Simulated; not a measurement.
# Counting the atoms in a cell of NaGa₄

NaGa₄ in the tetragonal space group I4/mmm; a = 4.188 Å and c = 11.154 Å. Cell and atoms were relaxed with r²SCAN.

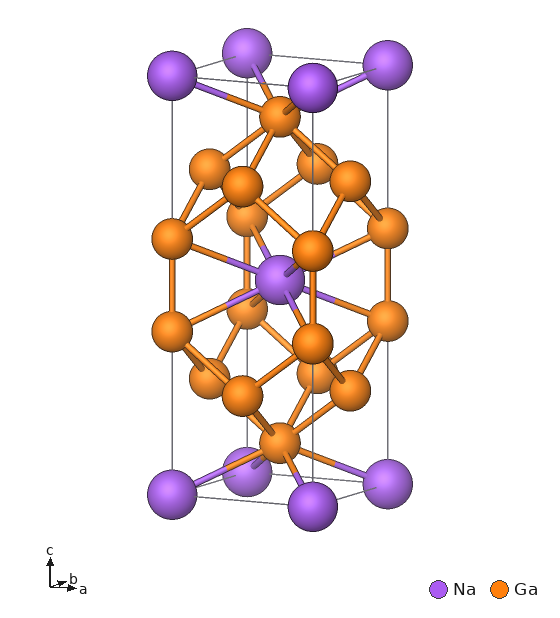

An atom on a face belongs half to this cell, one on an edge a quarter and one at a corner an eighth, since the neighbouring cells share it. That gives:

| element | place | drawn | share of each | atoms |
| --- | --- | --- | --- | --- |
| Na | at a corner | 8 | 1/8 | 1 |
| Na | inside | 1 | 1 | 1 |
| Ga | on an edge | 8 | 1/4 | 2 |
| Ga | on a face | 8 | 1/2 | 4 |
| Ga | inside | 2 | 1 | 2 |

So the cell holds 2 Na and 8 Ga, which is two formula units of NaGa₄.

Its volume is 195.63 Å³ and the atoms in it weigh 603.76 u, so the density is 603.76 × 1.6605 / 195.63 = 5.12 g/cm³.

The structure is taken as given: this run doesn't tell whether it is the form that the compound takes at room conditions.

Cost of the run (cell relaxation, r2SCAN, NaGa4, 5 atoms, k-mesh 13×13×13, cutoff 500 eV): 4.9 min of wall time on 1 thread of Arm Neoverse V1, shared host.
